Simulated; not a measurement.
# VRu: single-point calculation

The run: single-point calculation of VRu (Pm-3m, 2 atoms in the cell). Method and program: DFT, LDA, dispersion d4, all-electron datasets made for the crystal, spin-polarised.

The structure derives from a Materials Project entry.

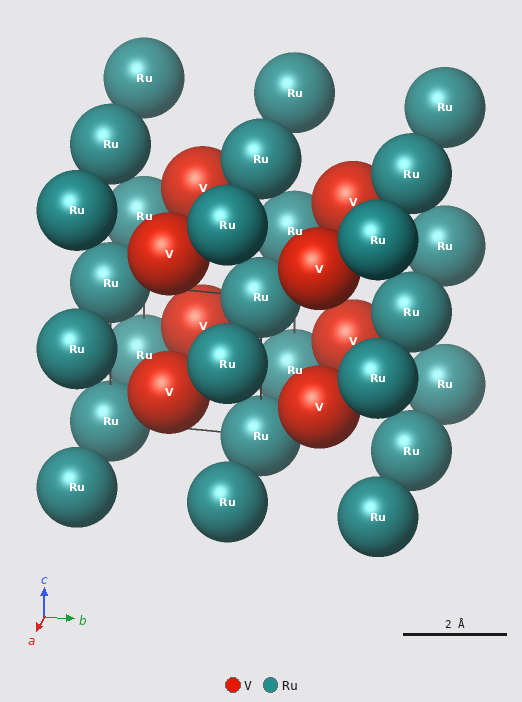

*The structure as given in the input (spheres-only view of the cell of the calculation, repeated 2 × 2 × 2, seen at an oblique angle).*

Input
```yaml
crystal:
  lattice:
    - [3.0028316633, 0.0, 0.0]
    - [0.0, 3.0028316633, 0.0]
    - [0.0, 0.0, 3.0028316633]
  atoms:
    - { symbol: V, position: [0.5, 0.5, 0.5], spin: 1.5 }
    - { symbol: Ru, position: [0.0, 0.0, 0.0] }
magnetization:
  spin_polarized: true
kpoints:
  mp_grid: { grid: [12, 12, 12] }
scf:
  occupations: { method: fermi_dirac, width: 0.05 }
hamiltonian:
  xc: lda
  pseudopotentials: { kind: all_electron, datasets: crystal }
  dispersion: d4
output:
  forces: true
  stress: true
  eigenvalues: true
  efg: { contact_densities: true }
```

Hardware: 1 thread of Arm Neoverse V2, 24 GiB of memory available, shared host.

Launch command:
```bash
dft run input.yaml --threads 1 --pin off --max-ram 2048MiB --backend cpu --events-out ev --progress --plain --runs-dir out
```

Output
```
Warning: the engine holds no damping parameters fitted to this dispersion correction and functional, so the run takes those fitted to pbe (hamiltonian.dispersion, under Limitations)
hamiltonian.pseudopotentials.datasets: crystal makes datasets for this crystal and solves the spheres of its atoms anew in each pass: cutoff 300.0 eV, the density's 1200.0 eV; recipe 25d9efa77452.33, for an error of 0.50 meV an atom under PBE, 1.0 meV for the cell; an energy difference from a run of another recipe may be off by several times the error for the cell, under r2SCAN by more, where some 0.1 meV an atom stays at smaller errors; V in spheres of 1.286 Å, 13 of its electrons in bands; Ru in spheres of 1.307 Å, 16 of its electrons in bands
band count auto-derived: 21 (N_el = 29.0; filled up to band 15; 20 by the electrons, moments and atoms)
Ru: output.efg is read without spin–orbit coupling, which moves field gradients at and beside such atoms by some per cent and up to a factor of two; PAW files take it under magnetization.noncollinear and magnetization.spin_orbit
Engine: dft, aarch64-unknown-linux-gnu
Pseudopotentials: kind: all_electron
Pseudopotential: V, paw, valence charge 13, recommended cutoff 300 eV (normal), crystal/all_electron/lda/scalar/gaussian/V, Koelling and Harmon's equation, gaussian nucleus
Pseudopotential: Ru, paw, valence charge 16, recommended cutoff 300 eV (normal), crystal/all_electron/lda/scalar/gaussian/Ru, Koelling and Harmon's equation, gaussian nucleus
Functional definition: SPW92
  exchange = slater_x
  correlation = pw_c
a search for the magnetic state begins, with frozen cores and fixed partial waves. It gives no result and prints no iterations
the search for the magnetic state of this step took 34 SCF iterations with frozen cores. It stayed in its first state, in which the spheres begin
Crystal: 2 atoms, lattice volume = 27.077 Å³
Basis set: ecut = 300 eV, 305 PW (Γ)
Bands: 21, of which v1, the nominal top of the filled ones, is band 15 counted from 1 (14 counted from 0)
Symmetry: 48 space group operations
Space group: Pm-3m (ITA 221), of the structure as read, at distance tolerance 3.0e-5 Å
Magnetic group: BNS 221.92 (UNI 1594), of the structure as read, at distance tolerance 3.0e-5 Å
k-points: 84 of 1728
Non-local potential: V, projectors of the file, l = 0: 2, l = 1: 2, l = 2: 2
Non-local potential: Ru, projectors of the file, l = 0: 2, l = 1: 2, l = 2: 2
PAW form: soft (Blöchl's): semilocal exchange-correlation on the pseudo side does not see the compensation charge
PAW one-centre angular grid: V, 590 points (default); XC on its mesh's 1923 points in the sphere
PAW one-centre angular grid: Ru, 590 points (default); XC on its mesh's 1863 points in the sphere
Initial density: read from a saved state, or passed on in memory by an earlier SCF of this step, an earlier step, the calling program or the single point that the run made first
Starting moments: Σ|m| = 1.5 μB on 1 of 2 sites; this step starts from the density that it was given
Initial wavefunctions: pseudopotential atomic-orbital guess
Functional: x = slater, c = lda
iter 1 solved again at ethr=2.62e-5 eV; its pass at ethr=1.00e-1 eV (dr2=7.59e-3 eV) is discarded
SCF iter   1: F=—  HF=-148956.431148 eV  |F-HF|=—  |Δ(HF+E_count)|=         —  Δρ=5.55e-3 (↑5.55e-3 ↓5.55e-3)  dr2=1.20e-2  dr2_m=5.06e-13  M=-0.000 μB ∫|m|=0.000 μB  β_m=0.30  ethr=2.62e-5  ⟨swp⟩=4.4  Hψ=20952  notcnv=0
preconditioner: auto → none  [metal: Δε(μ)=0.015 eV  Ē_g=6.544 eV  σ=0.050 eV  W_gap=0.08  n_scr=6 (ndim 8)  ℏωp=25.7 eV  f_vac=0.000  D(μ)=3.20/eV (n_scr^D=32)]
SCF iter   2: F=—  HF=-148956.395935 eV  |F-HF|=—  |Δ(HF+E_count)|=   3.52e-2  Δρ=8.01e-3 (↑8.01e-3 ↓8.01e-3)  dr2=6.71e-2  dr2_m=8.52e-13  M=-0.000 μB ∫|m|=0.000 μB  β_m=0.49  ethr=2.62e-5  ⟨swp⟩=3.1  Hψ=8730  notcnv=0
SCF iter   3: F=—  HF=-148956.428259 eV  |F-HF|=—  |Δ(HF+E_count)|=   3.23e-2  Δρ=2.06e-2 (↑2.06e-2 ↓2.06e-2)  dr2=7.22e-1  dr2_m=4.31e-14  M=-0.000 μB ∫|m|=0.000 μB  β_m=0.23  ethr=2.62e-5  ⟨swp⟩=3.9  Hψ=10164  notcnv=0  recentre
SCF iter   4: F=—  HF=-148956.370823 eV  |F-HF|=—  |Δ(HF+E_count)|=   5.74e-2  Δρ=1.87e-3 (↑1.87e-3 ↓1.87e-3)  dr2=1.30e-3  dr2_m=4.13e-13  M=-0.000 μB ∫|m|=0.000 μB  β_m=0.35  ethr=2.62e-5  ⟨swp⟩=3.8  Hψ=9762  notcnv=0
SCF iter   5: F=—  HF=-148956.366634 eV  |F-HF|=—  |Δ(HF+E_count)|=   4.19e-3  Δρ=4.39e-4 (↑4.39e-4 ↓4.39e-4)  dr2=2.01e-4  dr2_m=2.78e-13  M=-0.000 μB ∫|m|=0.000 μB  β_m=0.67  ethr=4.48e-6  ⟨swp⟩=2.2  Hψ=6198  notcnv=0
SCF iter   6: F=—  HF=-148956.368284 eV  |F-HF|=—  |Δ(HF+E_count)|=   1.65e-3  Δρ=2.05e-4 (↑2.05e-4 ↓2.05e-4)  dr2=3.14e-5  dr2_m=2.33e-13  M=-0.000 μB ∫|m|=0.000 μB  β_m=0.67  ethr=6.94e-7  ⟨swp⟩=2.6  Hψ=7570  notcnv=0
iter 7 solved again at ethr=1.95e-9 eV; its pass at ethr=1.08e-7 eV (dr2=5.66e-7 eV) is discarded
SCF iter   7: F=—  HF=-148956.368276 eV  |F-HF|=—  |Δ(HF+E_count)|=   7.85e-6  Δρ=5.14e-5 (↑5.14e-5 ↓5.14e-5)  dr2=5.65e-7  dr2_m=2.01e-13  M=-0.000 μB ∫|m|=0.000 μB  β_m=0.77  ethr=1.95e-9  ⟨swp⟩=2.1  Hψ=13310  notcnv=0
SCF iter   8: F=—  HF=-148956.368277 eV  |F-HF|=—  |Δ(HF+E_count)|=   4.58e-7  Δρ=1.22e-5 (↑1.22e-5 ↓1.22e-5)  dr2=1.83e-7  dr2_m=1.69e-13  M=-0.000 μB ∫|m|=0.000 μB  β_m=0.77  ethr=1.95e-9  ⟨swp⟩=3.0  Hψ=7074  notcnv=0
SCF iter   9: F=-148956.368277 eV  HF=-148956.368277 eV  |F-HF|=4.34e-9  |Δ(HF+E_count)|=   1.40e-8  Δρ=1.75e-6 (↑1.75e-6 ↓1.72e-6)  dr2=4.71e-9  dr2_m=1.46e-13  M=-0.000 μB ∫|m|=0.000 μB  ethr=6.31e-10  ⟨swp⟩=2.0  Hψ=6154  notcnv=0
WARN: the starting moments were not kept: the SCF closed with an absolute magnetisation of 5.2e-6 μB, where they sum to 1.5 μB in size (1 site). That is at most 0.1 of that sum. Measured as dr2_m measures the in/out step, that magnetisation stands 1.7e-11 eV from none, at or under the dr2_threshold of 6.2e-8 eV: it is no larger than a step whose dr2_m would equal this threshold. The system may hold no moment; this SCF shows only that its start led to no more than that. This SCF took its magnetisation from a saved state (the deck's checkpoint.read, a session's seed or a resume), or from the single point or search that the run made first, and not from the starting moments. Where the run's atoms have moved since that state, how it is taken is a key of its own (checkpoint.density_extrapolation: follow_atoms, where typed, takes the whole of its magnetisation to them with its atoms, but for some exceptions; the density_extrapolation keyword of a session's seed is the same key). To be rid of a resumed run's state, run its deck in a fresh run directory. To be rid of the state of a single point that the run made first, give starting moments in the input or, where a deck that gives them still makes one, type scf.lower_state_search: off. To try another start, run it without that state. A second SCF, from the converged charge density, with the starting moments and any scf.initial_density.shell_occupations laid on it anew, would have followed, and was not run: the deck does not ask for one (magnetization.retry_lost_moments is false, the default). To let it run, set magnetization.retry_lost_moments: true and run the deck again, where that key's refused combinations let it; where memory then withholds it, that run's warning says so.
SCF 1 converged in 9 iterations: F = -148956.368280 eV  dr2 = 4.71e-9
  Residual-converged pass: ⟨swp⟩=3.0  Hψ=6983  notcnv=0  max |occ|·‖R‖ = 5.3e-6 eV (tolerance 5.3e-6 eV)  dr2=4.38e-9  dr2_m=1.47e-13  dr2_onsite=1.46e-9  max |Δocc| = 1.5e-10
  greatest PAW one-centre occupation: 1.001 electrons in one spin orbital (limit 2), on the Ru atom at site 1 (counted from 0), in its partial waves of l = 0
```

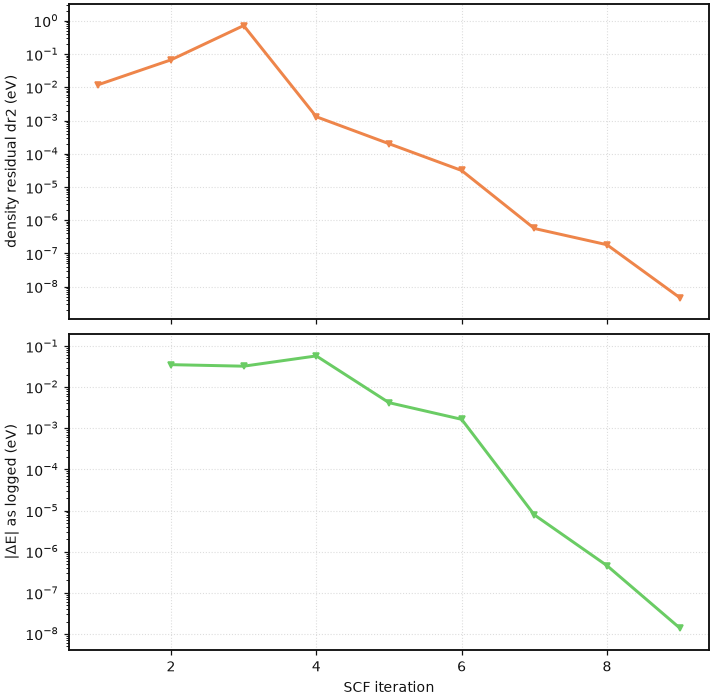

*Convergence of the self-consistent field: density residual dr2 and size of the energy change against the SCF iteration.*

The residual falls unevenly and jumps up by a factor of two or more 2 times on the way down.

```
SCF converged after 9 iterations
Magnetization: -0.0000 μB (14.5000 up, 14.5000 down)
Absolute magnetization: 0.0000 μB (∫|ρ↑−ρ↓|)
Spin contamination: -0.0553 ħ² per cell (⟨S²⟩ above its minimum at these occupations)
Per-site moments (μB) at R_I (Å): [(-4.409418764710233e-6, 1.072718007778758), (1.4057384225682087e-7, 1.072718007778758)]
Free energy (F): -148956.368280 eV
Harris-Foulkes:  -148956.368280 eV  (|F-HF|=4.34e-9)
Internal energy: -148956.341264 eV  (E = F + TS)
E sigma→0 (E₀):  -148956.354772 eV
Entropy (-TS):   -0.027016 eV (-13.508 meV/atom)
Past the cutoff: the bands carry plane waves up to 1.75 times it, of which those up to 1.5 times it add -0.000660 eV an atom, each by itself; the spheres take 0.000254 eV an atom off the energy for waves past 1.75 times it
By the cutoff:   a pressure is off by up to 0.008 GPa (1.2 times the spheres' own share and the shells' term, over an atom's volume, and 0.004 GPa: a bound that held against runs at twice the plane waves)
Past the cutoffs: a stress includes 0.0013 GPa for waves and charges beyond them, in addition to the slope of what the spheres take
In the spheres:  the bands' charges fall short by 1.2e-6 e at most (sound up to 1e-3)
Fermi energy:    21.765959 eV
--- Per-component energies (eV) ---
  E_band       = -174.848622
  E_kinetic    = 391.007206
  E_local      = -1469.928791  (includes V_loc(G=0)·N_el)
  E_nonlocal   = 61.088405
  E_hartree    = 813.261176
  E_xc         = -140.549870
  E_vxc        = -183.682539  (∫ρ·V_xc dr)
  E_paw        = -150375.578171  (= ΣΔE_a)
  E_vpaw       = -6056.178834  (= ΣTr[D̂ρ^β])
  E_ewald      = -3691.121336
  E_disp       = -0.842576  (pairwise vdW)
  E_smearing   = -0.027016  (= −TS)
  E_closure    = 5456.322692  (closes the sum)
  Σ components = -148956.368280   (vs F -148956.368280, Δ=0.00e0)
  The terms above E_closure are by the made datasets' own strengths, without shells solved beside the bands.
--- Forces (eV/Å), atoms counted from 1 ---
  atom   1  V      0.00000000    -0.00000000    -0.00000000
  atom   2  Ru    -0.00000000     0.00000000    -0.00000000
  max |Σ_I F_I| component: 2.18e-29 eV/Å
--- Stress (GPa, compression-positive) ---
      -18.973822       0.000000       0.000000
        0.000000     -18.973822       0.000000
        0.000000       0.000000     -18.973822
  P = ⅓ Tr σ = -18.9738 GPa (-189.738 kbar)
--- PAW observables at the nuclei: V_zz in 10²¹ V/m², potentials from the cell's mean, atoms counted from 1 ---
  atom   1  V  V_zz =    -0.000000   η = 0.0000   by run symmetry: forbidden
            electrostatic potential = -2698.366975 V   contact ρ = 65648.784951 e/Å³   contact ρ_s (e/Å³): all electrons +0.000002, valence -0.000008
  atom   2  Ru V_zz =    -0.000000   η = 0.0000   by run symmetry: forbidden
            electrostatic potential = -6797.581623 V   contact ρ = 716510.802820 e/Å³   contact ρ_s (e/Å³): all electrons +0.000001, valence +0.000001
--- Band table (eV; the first three rows and the last of 168) ---
  k-point 0 ↑: bands = ["-51.3219", "-42.4445", "-21.3130", "-21.3130", "-21.3130", "-16.5076", "-16.5076", "-16.5076", "13.7850", "16.0941", "16.0941", "19.6615", "19.6615", "19.6615", "22.3712", "22.3712", "23.9737", "23.9737", "23.9737"]
  k-point 1 ↑: bands = ["-51.3208", "-42.4438", "-21.3242", "-21.3107", "-21.3107", "-16.5211", "-16.5088", "-16.5088", "13.9336", "16.1657", "16.2039", "19.6423", "19.6423", "19.7144", "22.2450", "22.4174", "23.7314", "23.7314", "23.8954"]
  k-point 2 ↑: bands = ["-51.3178", "-42.4419", "-21.3548", "-21.3042", "-21.3042", "-16.5578", "-16.5121", "-16.5121", "14.3615", "16.3759", "16.5133", "19.5950", "19.5950", "19.8695", "21.8868", "22.5478", "23.1546", "23.1546", "23.6715"]
  k-point 83 ↓: bands = ["-51.2763", "-42.4008", "-21.4470", "-21.4470", "-21.4470", "-16.6761", "-16.6761", "-16.6761", "17.5724", "17.5724", "17.5724", "19.5945", "19.5945", "19.5945", "22.0141", "22.0141", "23.3038", "23.3038", "31.2008"]
```

Results in brief

```json
{"quantity": "outcome", "value": "converged"}
{"quantity": "space group (tolerance 0.01 Å)", "value": "Pm-3m (221)"}
{"quantity": "electrons in bands (core shells apart)", "value": "29"}
{"quantity": "free energy", "value": "−148956.3683 eV"}
{"quantity": "Fermi energy", "value": "21.766 eV"}
{"quantity": "net moment of the cell", "value": "0.00 μB"}
{"quantity": "integrated absolute moment", "value": "0.00 μB"}
{"quantity": "pressure", "value": "−18.97 GPa"}
{"quantity": "largest force (length of the vector)", "value": "under 0.001 eV/Å"}
{"quantity": "wall time", "value": "34 s"}
{"quantity": "peak memory", "value": "0.79 GiB"}
```

Remarks

Settings chosen away from the usual ones: hamiltonian.dispersion = "d4". Notes on the run: the field gradients leave out spin–orbit coupling; some starting moments were not kept; the dispersion correction has no parameters fitted for this combination and takes those fitted for PBE. The cell is under a tension of 19.0 GPa at this level, so it is not at its equilibrium volume.
